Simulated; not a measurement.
# Which phonons couple to the electrons of LaRh₃B₂

LaRh₃B₂ in the hexagonal space group P6/mmm, a = 5.438 Å and c = 3.127 Å. Computed with PBEsol: phonons by linear response on 3 × 3 × 4 wavevectors and couplings interpolated to a 12 × 12 × 16 mesh, at the computed lattice constants.

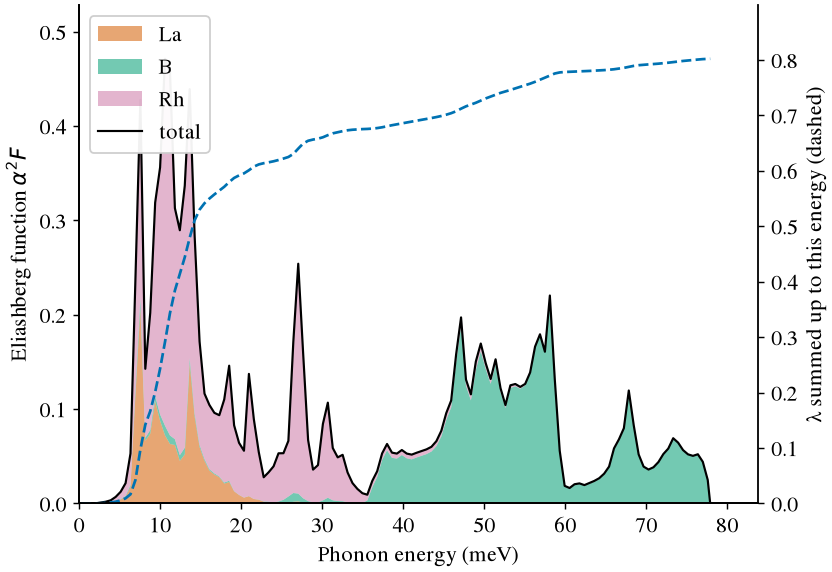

α²F counts the phonons at each energy, weighted by how strongly they scatter electrons at the Fermi level; λ is twice the integral of α²F(ω)/ω. The dashed line ends at λ = 0.80. Half of it comes from phonons under 12.2 meV. Rh accounts for 61 % of λ. The logarithmic mean of the phonon energies, weighted by the coupling, is 14.8 meV. With μ* = 0.1 for the Coulomb repulsion the Allen–Dynes formula turns these numbers into a superconducting transition near 8.4 K, an estimate that depends strongly on λ and μ*. Halving the mesh of the coupling within this run changes λ by 3 %, so it is settled no better than that.

The run (DFPT phonons and electron-phonon coupling, PBEsol, LaB2Rh3, 6 atoms, k-mesh 9×9×12, cutoff 420 eV, q-mesh 3×3×4, dense mesh 12×12×16) took 2.1 min on 1 × NVIDIA GB200 with 16 threads of Arm Neoverse V2, shared host.
